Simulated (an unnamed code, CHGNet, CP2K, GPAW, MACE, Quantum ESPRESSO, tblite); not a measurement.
## GPAW on P6_3/mmc (COD entry) MoS2, displaced supercell (54 atoms): settings against a plane-wave reference

Wanted: GPAW inputs and outputs for P6_3/mmc (COD entry) MoS2, displaced supercell (54 atoms), checked against a plane-wave reference.

Calculated with GPAW 26.7.0; the method is named at each step.

The database entry behind the starting cell differs from later determinations by our own check (about 0.3 % long), so it need not match the best structure at ambient conditions.

## Step 1: Starting point

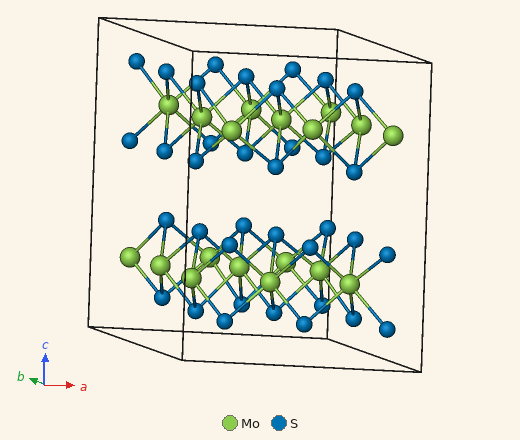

The cell as given, slightly off an axis (molybdenum green, sulfur blue).

The cell holds 54 atoms: 18 Mo and 36 S. Its edges and angles: a = 9.507 Å, b = 9.507 Å, c = 12.324 Å, α = 90.0°, β = 90.0°, γ = 120.0°. It derives from MoS2 (P6_3/mmc (measured, COD)), repeated 3×3×1. P6_3/mmc (COD entry) MoS2 (cell 3.169, 3.169, 12.32, 90, 90, 120), 3 x 3 x 1 conventional cells; every coordinate displaced by a Gaussian of 0.05 Å. Then every atom was moved at random, 0.02 Å r.m.s. a Cartesian component.

The yardstick, on the same geometry:

- method: Kohn-Sham DFT, PBE, PAW, plane waves (unnamed code); cutoff 420 eV, Γ point, fermi-dirac smearing of 0.05 eV; PAW set soft_2
- r.m.s. force component: 1.188 eV/Å
- longest force: 4.817 eV/Å
- pressure: 4.597 GPa
- gap (highest filled to lowest empty level): 0.8354 eV
- SCF cycles: 12
- time: 11 s on 4 threads of Arm Neoverse V1, shared host
- CPU time: 42 s

## Step 2: PBE, LCAO dzp, h 0.2 Å

Method: Kohn-Sham DFT, PBE, PAW, atomic orbitals (dzp).

Input file run.py:

```python
import numpy as np
from ase.io import read
from gpaw import GPAW, FermiDirac

atoms = read("structure.xyz")
atoms.calc = GPAW(
    mode="lcao",
    basis="dzp",
    h=0.2,
    xc="PBE",
    kpts={"size": (1, 1, 1), "gamma": True},
    occupations=FermiDirac(0.05),
    maxiter=200,
    symmetry={"point_group": False},
    txt="gpaw.txt",
)
energy = atoms.get_potential_energy(force_consistent=True)
forces = atoms.get_forces()
print(f"energy {energy:.6f} eV")
print("forces (eV/A)")
for i, (a, f) in enumerate(zip(atoms, forces)):
    print(f"{i:4d} {a.symbol:2s} {f[0]:10.5f} {f[1]:10.5f} {f[2]:10.5f}")
print(f"Fermi level {atoms.calc.get_fermi_level():.4f} eV")
for k in range(len(atoms.calc.get_ibz_k_points())):
    for s in range(atoms.calc.get_number_of_spins()):
        e = atoms.calc.get_eigenvalues(kpt=k, spin=s)
        n = np.searchsorted(e, atoms.calc.get_fermi_level())
        print(f"k {k} spin {s} levels about the Fermi level:", np.round(e[max(n - 6, 0):n], 4).tolist(), "|", np.round(e[n:n + 6], 4).tolist())
```

Input file structure.xyz:

```xyz
54
Lattice="9.50700 0.00000 0.00000 -4.75350 8.23330 0.00000 0.00000 0.00000 12.32400" Properties=species:S:1:pos:R:3 pbc="T T T"
Mo 0.03418 1.85653 3.03429
Mo 1.55254 0.87940 9.11052
S 0.05590 1.74250 7.71396
S 1.53105 0.87890 1.51326
S 1.60564 1.01187 4.54386
S -0.00395 1.86361 10.79545
Mo -1.53766 4.59221 3.09111
Mo 0.02339 3.64620 9.21133
S -1.53229 4.63741 7.63891
S 0.02657 3.70210 1.47605
S 0.07729 3.76575 4.63752
S -1.56984 4.64103 10.80741
Mo -3.08640 7.37531 2.96799
Mo -1.62703 6.29024 9.25717
S -3.24374 7.33842 7.60982
S -1.63577 6.37965 1.56724
S -1.58681 6.45622 4.64800
S -3.08545 7.34962 10.78067
Mo 3.16664 1.82195 3.03836
Mo 4.75911 0.90352 9.32076
S 3.23756 1.78753 7.63607
S 4.69508 0.84449 1.56145
S 4.82870 0.83848 4.62754
S 3.17886 1.83487 10.75183
Mo 1.60649 4.52469 3.20202
Mo 3.17762 3.65954 9.26777
S 1.67152 4.57953 7.72604
S 3.14553 3.67872 1.56490
S 3.12153 3.65559 4.67363
S 1.60526 4.61411 10.77894
Mo 0.08975 7.35382 3.13005
Mo 1.64927 6.35989 9.23314
S -0.01935 7.32838 7.67415
S 1.53220 6.37661 1.45744
S 1.49887 6.41308 4.58983
S 0.06061 7.27997 10.81579
Mo 6.33485 1.77107 3.11354
Mo 7.96439 0.91225 9.23326
S 6.36056 1.82829 7.58000
S 7.98303 0.96494 1.50538
S 7.88991 0.99549 4.47053
S 6.28869 1.81643 10.79348
Mo 4.80227 4.60768 3.19155
Mo 6.37682 3.56617 9.22316
S 4.79566 4.53103 7.73960
S 6.31983 3.62487 1.49182
S 6.27001 3.67625 4.63912
S 4.77964 4.49011 10.81382
Mo 3.12001 7.30343 3.09221
Mo 4.81054 6.43087 9.26691
S 3.20933 7.33809 7.66158
S 4.73696 6.36829 1.57377
S 4.83811 6.41160 4.65231
S 3.13812 7.28211 10.77586
```

Started as:

```bash
$ OMP_NUM_THREADS=1 python run.py > output.txt
```

Output:

```text
energy -369.430365 eV
forces (eV/A)
   0 Mo   -0.57010    1.24164    0.16626
   1 Mo    2.48707    0.30396    3.43096
   2 S    -1.49001    1.57624   -2.37303
   3 S     0.90148    1.31032   -1.85992
   4 S    -0.14711   -1.17276    1.47065
   5 S     0.46855   -0.58952   -0.07833
   6 Mo   -1.35397   -0.68906   -0.10897
   7 Mo    0.04893    0.74040    0.33303
   8 S    -0.48359   -1.50686   -0.33022
   9 S     0.21757    0.06235    0.53656
  10 S    -1.72869   -1.84119    1.66689
  11 S     0.03501   -2.03050    0.67034
  12 Mo   -2.68401   -1.18874    3.67264
  13 Mo    1.24751    3.70882   -1.36508
  14 S     0.84897   -1.10121   -0.12130
  15 S     2.14675   -0.00769   -1.59286
  16 S     0.26613   -0.06268    0.02626
  17 S    -0.76027    0.09049    0.40098
  18 Mo    0.58134    0.30251    0.50673
  19 Mo    0.41518   -0.37344   -2.74794
  20 S    -0.17777    0.34242    0.29033
  21 S     1.01100    0.71617   -1.19614
  22 S    -1.03524    1.34040    1.57565
  23 S    -0.98382   -0.46705    0.85456
[...]
46 S     1.83507   -0.75092    1.18181
  47 S     0.33927    0.74560    0.05383
  48 Mo    1.37001    0.12028   -1.05925
  49 Mo   -0.98049   -1.12539   -0.08812
  50 S     0.08357   -0.41961    0.03319
  51 S    -0.02081    0.20765   -0.49628
  52 S    -0.23245    1.18725    0.18156
  53 S     1.02531    0.53792    0.77994
Fermi level 8.6840 eV
k 0 spin 0 levels about the Fermi level: [7.2542, 7.5428, 7.5851, 7.7138, 7.7453, 8.2791] | [9.1122, 9.1655, 9.2041, 9.2344, 9.5119, 9.5549]
```

gpaw.txt:

```text
Input parameters:
  mode=LCAO(),
  basis={'default': 'dzp'},
  h=0.2,
  kpts=MonkhorstPack(size=(1, 1, 1), gamma=True),
  maxiter=200,
  occupations=Occupations(name='fermi-dirac', width=0.05, fixmagmom=False),
  symmetry=Symmetry(point_group=False),
  xc=XC(name='PBE')
Unit cell  # Å
| periodic |         x |        y |         z |   lengths |     angles |
|----------|-----------|----------|-----------|-----------|------------|
|      yes |  9.507000 | 0.000000 |  0.000000 |  9.507000 |  90.000000 |
|      yes | -4.753500 | 8.233300 |  0.000000 |  9.506997 |  90.000000 |
|      yes |  0.000000 | 0.000000 | 12.324000 | 12.324000 | 120.000011 |
Number of symmetries: 1
Symmetry operations  # r_c * U_cc + t_c -> r_c
|   | kind |            matrix            |
|---|------|------------------------------|
| 0 |  E   |  1, 0, 0,  0, 1, 0,  0, 0, 1 |
BZ-sampling:
  Number of BZ points: 1
  Number of IBZ points: 1
  Monkhorst-Pack size: [1, 1, 1]
  Monkhorst-Pack shift: [0, 0, 0]
[... lines left out ...]
  Fermi-Dirac:
[... lines left out ...]
FastPoissonSolver using
    Stencil: 8*3+1=25 point O(h^6) finite-difference Laplacian
xc functional:
  name: PBE with 2 nearest neighbor stencil
interpolation: tri-quintic # 5. degree polynomial
convergence criteria:
- Maximum [total energy] change in last 3 cyles: 0.0005 eV / valence electron
- Maximum integral of absolute [dens]ity change: 0.0001 electrons / valence electron
- Maximum integral of absolute [eigenst]ate change: 4e-08 eV^2 / valence electron
maximum number of iterations: 200
SCF iterations
|iter     |      energy | eigst |  dens |
|---------|-------------|-------|-------|
|iter:   1| -388.465732 |      c|       |
|iter:   2| -382.120203 |      c| -1.08 |
|iter:   3| -370.605213 |      c| -1.14 |
|iter:   4| -369.975037 |      c| -1.50 |
|iter:   5| -369.776769 |      c| -1.79 |
|iter:   6| -369.482972 |      c| -1.90 |
|iter:   7| -369.462771 |      c| -2.27 |
|iter:   8| -369.432705c|      c| -2.46 |
|iter:   9| -369.431998c|      c| -2.88 |
|iter:  10| -369.430671c|      c| -3.04 |
|iter:  11| -369.430141c|      c| -3.38 |
|iter:  12| -369.430100c|      c| -3.78 |
|iter:  13| -369.430073c|      c| -4.03c|
Converged in 13 steps
Energy contributions relative to reference atoms: (reference = -2373287.623679)
Energy contributions:
  Kinetic:         281.873327
  Coulomb:        -357.531809
  Zero:              4.521148
  External:          0.000000
  Xc:             -298.292448
  Entropy:          -0.000584
  Spinorbit:         0.000000
  ----------------------------
  Free energy:    -369.430365
  Extrapolated:   -369.430073
dipole moment: (6.766690, 0.319127, -0.318434)  # |e|*Ang
Fermi level: 8.684
Eigenvalues  # (at kpt = [0.000, 0.000, 0.000])
| band index |      eig [eV] | occ [0-2] |
|------------|---------------|-----------|
|          0 |       -53.317 |     2.000 |
|        ... |               |           |
|        226 |         6.898 |     2.000 |
|        227 |         7.114 |     2.000 |
[...]
|        241 |         9.607 |     0.000 |
|        ... |               |           |
|        284 |        11.366 |     0.000 |
Gap: 0.833 eV
Transition (v -> c):
  (s=0, k=0, n=233, [0.00, 0.00, 0.00]) -> (s=0, k=0, n=234, [0.00, 0.00, 0.00])
No difference between direct/indirect transitions
```

Banners, paths, timers and routine set-up lines are dropped from the logs unmarked, and long logs keep their key lines alone; longer cuts are marked.

Compared with the plane-wave run:

| Quantity | Value |
| --- | --- |
| r.m.s. force component | 1.314 eV/Å |
| r.m.s. difference of force components | 247.9 meV/Å |
| longest difference of force vectors | 772.5 meV/Å |
| force difference over r.m.s. force | 20.87 % |
| slope of forces against the reference's | 1.09 |
| correlation of force components | 0.9854 |
| gap (highest filled to lowest empty level) | 0.8331 eV |
| gap difference | -0.0023 eV |

Length of the force difference by element (eV/Å):

| element | atoms | mean | most |
| --- | --- | --- | --- |
| Mo | 18 | 0.20 | 0.37 |
| S | 36 | 0.49 | 0.77 |

Levels nearest the highest filled one (eV from it): -1.02, -0.74, -0.69, -0.57, -0.53, 0.00, 0.83, 0.89, 0.93, 0.96, 1.23, 1.28.

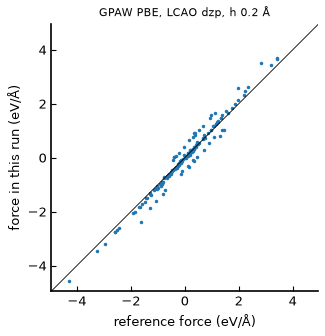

Force components against those of the reference; the line marks equality.

Local excerpt of 13 atoms (numbers count through the whole input) about Mo25, which bears the longest force; x, y, z are measured from there.

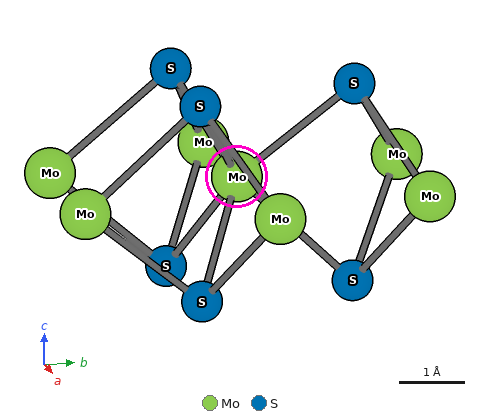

The atoms of the table, within 3.2 Å (arrows a, b, c point along x, y, z); some may hide others; the central atom is ringed.

| atom | x | y | z | distance (Å) | bonds | Fx | Fy | Fz (eV/Å) |
| --- | --- | --- | --- | --- | --- | --- | --- | --- |
| Mo25 | 0.00 | 0.00 | 0.00 | 0.00 | 6 | -0.11 | 2.33 | -4.58 |
| S11 | -1.53 | -0.76 | 1.44 | 2.23 | 3 | -1.73 | -1.84 | 1.67 |
| S29 | 1.52 | -0.87 | 1.47 | 2.28 | 3 | 1.46 | -0.68 | 1.02 |
| S35 | -0.11 | 1.89 | 1.39 | 2.35 | 3 | 1.99 | -0.39 | 2.57 |
| S28 | 1.54 | -0.85 | -1.64 | 2.40 | 3 | 0.71 | 0.27 | -0.08 |
| S10 | -1.58 | -0.82 | -1.73 | 2.48 | 3 | 0.22 | 0.06 | 0.54 |
| S34 | -0.07 | 1.85 | -1.74 | 2.55 | 3 | 0.74 | -0.26 | 0.82 |
| Mo1 | -1.57 | -2.67 | -0.17 | 3.10 | 6 | -0.57 | 1.24 | 0.17 |
| Mo19 | 1.56 | -2.70 | -0.16 | 3.13 | 6 | 0.58 | 0.30 | 0.51 |
| Mo7 | -3.14 | 0.07 | -0.11 | 3.15 | 6 | -1.35 | -0.69 | -0.11 |
| Mo49 | 1.51 | 2.78 | -0.11 | 3.17 | 6 | 1.37 | 0.12 | -1.06 |
| Mo43 | 3.20 | 0.08 | -0.01 | 3.20 | 6 | -1.81 | -0.90 | -2.77 |
| Mo31 | -1.52 | 2.83 | -0.07 | 3.21 | 6 | -3.46 | -2.01 | -2.62 |

Atoms are counted from 1 here, from 0 in the log.

Forces lie 21 % from the reference's.

## Step 3: RPBE, LCAO dzp, h 0.2 Å

Method: Kohn-Sham DFT, RPBE, PAW, atomic orbitals (dzp).

Edit run.py of step 2 so:

```diff
@@ -9,3 +9,3 @@
     h=0.2,
-    xc="PBE",
+    xc="RPBE",
     kpts={"size": (1, 1, 1), "gamma": True},
```

structure.xyz is that of step 2.

Output:

```text
energy -344.826102 eV
forces (eV/A)
   0 Mo   -0.57550    1.26257    0.17266
   1 Mo    2.51740    0.30803    3.47838
   2 S    -1.51023    1.60152   -2.50001
   3 S     0.90817    1.32790   -1.97545
   4 S    -0.15387   -1.18817    1.58093
   5 S     0.47739   -0.59577    0.01179
   6 Mo   -1.36762   -0.70257   -0.10687
   7 Mo    0.04307    0.74283    0.33292
   8 S    -0.48762   -1.52512   -0.42650
   9 S     0.22164    0.06616    0.45532
  10 S    -1.75607   -1.86653    1.77959
  11 S     0.03521   -2.05652    0.76928
[...]
49 Mo   -0.98721   -1.14019   -0.08453
  50 S     0.07987   -0.42385   -0.06100
  51 S    -0.02244    0.20839   -0.59312
  52 S    -0.23725    1.21136    0.26782
  53 S     1.03713    0.54638    0.88262
Fermi level 8.7691 eV
k 0 spin 0 levels about the Fermi level: [7.3501, 7.6398, 7.6828, 7.8059, 7.8373, 8.3575] | [9.2039, 9.2573, 9.2959, 9.3256, 9.6134, 9.6535]
```

gpaw.txt:

```text
Input parameters:
  mode=LCAO(),
  basis={'default': 'dzp'},
  h=0.2,
  kpts=MonkhorstPack(size=(1, 1, 1), gamma=True),
  maxiter=200,
  occupations=Occupations(name='fermi-dirac', width=0.05, fixmagmom=False),
  symmetry=Symmetry(point_group=False),
  xc=XC(name='RPBE')
[... lines left out ...]
  Fermi-Dirac:
[... lines left out ...]
convergence criteria:
- Maximum [total energy] change in last 3 cyles: 0.0005 eV / valence electron
[... lines left out ...]
Converged in 13 steps
[... lines left out ...]
  Free energy:    -344.826102
[... lines left out ...]
Fermi level: 8.769
[... lines left out ...]
|          0 |       -53.251 |     2.000 |
|        ... |               |           |
|        226 |         6.987 |     2.000 |
|        227 |         7.205 |     2.000 |
[...]
|        241 |         9.705 |     0.000 |
|        ... |               |           |
|        284 |        11.457 |     0.000 |
Gap: 0.846 eV
Transition (v -> c):
  (s=0, k=0, n=233, [0.00, 0.00, 0.00]) -> (s=0, k=0, n=234, [0.00, 0.00, 0.00])
No difference between direct/indirect transitions
```

Numbers from this run, and their distance from the reference:

- r.m.s. force component: 1.341 eV/Å
- r.m.s. difference of force components: 296.2 meV/Å
- longest difference of force vectors: 903.4 meV/Å
- force difference over r.m.s. force: 24.94 %
- slope of forces against the reference's: 1.107
- correlation of force components: 0.9799
- gap (highest filled to lowest empty level): 0.8464 eV
- gap difference: 0.011 eV

Against the first run (21 %), the force difference from the reference is 25 %; the model has changed, so this is no error of the program alone.

## Step 4: PBE, LCAO dzp, h 0.28 Å

Method: Kohn-Sham DFT, PBE, PAW, atomic orbitals (dzp).

Edit run.py of step 3 so:

```diff
@@ -8,4 +8,4 @@
     basis="dzp",
-    h=0.2,
-    xc="RPBE",
+    h=0.28,
+    xc="PBE",
     kpts={"size": (1, 1, 1), "gamma": True},
```

structure.xyz is that of step 3.

Output:

```text
energy -344.268963 eV
forces (eV/A)
   0 Mo   -0.57039    1.23316    0.16871
   1 Mo    2.48278    0.30411    3.43750
   2 S    -1.44260    1.52265   -2.26517
   3 S     0.89097    1.30416   -1.94085
   4 S    -0.19014   -1.24258    1.39351
   5 S     0.50411   -0.47190   -0.00462
   6 Mo   -1.33615   -0.70597   -0.10360
   7 Mo    0.04928    0.74415    0.34613
   8 S    -0.48094   -1.60043   -0.22866
   9 S     0.22981    0.06821    0.55353
  10 S    -1.74311   -1.85285    1.64470
  11 S     0.08329   -2.05156    0.61332
[...]
49 Mo   -0.99213   -1.11085   -0.08732
  50 S     0.09098   -0.41573   -0.04647
  51 S    -0.00552    0.18934   -0.54409
  52 S    -0.18634    1.20197    0.18428
  53 S     0.99783    0.47209    0.83466
Fermi level 8.6898 eV
k 0 spin 0 levels about the Fermi level: [7.2603, 7.5505, 7.5928, 7.7218, 7.7534, 8.2884] | [9.1145, 9.1673, 9.2059, 9.2367, 9.5218, 9.5617]
```

gpaw.txt:

```text
Input parameters:
  mode=LCAO(),
  basis={'default': 'dzp'},
  h=0.28,
  kpts=MonkhorstPack(size=(1, 1, 1), gamma=True),
  maxiter=200,
  occupations=Occupations(name='fermi-dirac', width=0.05, fixmagmom=False),
  symmetry=Symmetry(point_group=False),
  xc=XC(name='PBE')
[... lines left out ...]
  Fermi-Dirac:
[... lines left out ...]
convergence criteria:
- Maximum [total energy] change in last 3 cyles: 0.0005 eV / valence electron
[... lines left out ...]
Converged in 13 steps
[... lines left out ...]
  Free energy:    -344.268963
[... lines left out ...]
Fermi level: 8.690
[... lines left out ...]
|          0 |       -53.331 |     2.000 |
|        ... |               |           |
|        226 |         6.904 |     2.000 |
|        227 |         7.120 |     2.000 |
[...]
|        241 |         9.616 |     0.000 |
|        ... |               |           |
|        284 |        11.383 |     0.000 |
Gap: 0.826 eV
Transition (v -> c):
  (s=0, k=0, n=233, [0.00, 0.00, 0.00]) -> (s=0, k=0, n=234, [0.00, 0.00, 0.00])
No difference between direct/indirect transitions
```

Against the reference:

```
r.m.s. force component                           : 1.313 eV/Å
r.m.s. difference of force components            : 244.5 meV/Å
longest difference of force vectors              : 707.4 meV/Å
force difference over r.m.s. force               : 20.59 %
slope of forces against the reference's          : 1.09
correlation of force components                  : 0.9859
gap (highest filled to lowest empty level) : 0.8261 eV
gap difference                                   : -0.0093 eV
energy less the same-level run's                 : 466 meV/atom
r.m.s. force difference from the same-level run  : 46.13 meV/Å
```

This is a coarse setting, run to see what it loses.

Against the first run (21 %), the force difference from the reference is 21 %: the change moves forces by 46 meV/Å r.m.s., so most of the difference comes from elsewhere.

[end of part 1 of 2]

[Also dropped from logs without a mark: logging warnings of Python, and SIESTA's first energy breakdown and zero terms.]

[Logs are printed without paths, hosts, clocks, repeated set-up lines and the standing remarks that a program may print on its own settings, such as how far it seeks lower states.]

[Hosts, paths, dates, database ids (printed as entryN), source tags and the programs' standing remarks are cut or masked in the printed files.]

[This study's Quantum ESPRESSO runs used version 7.5.]
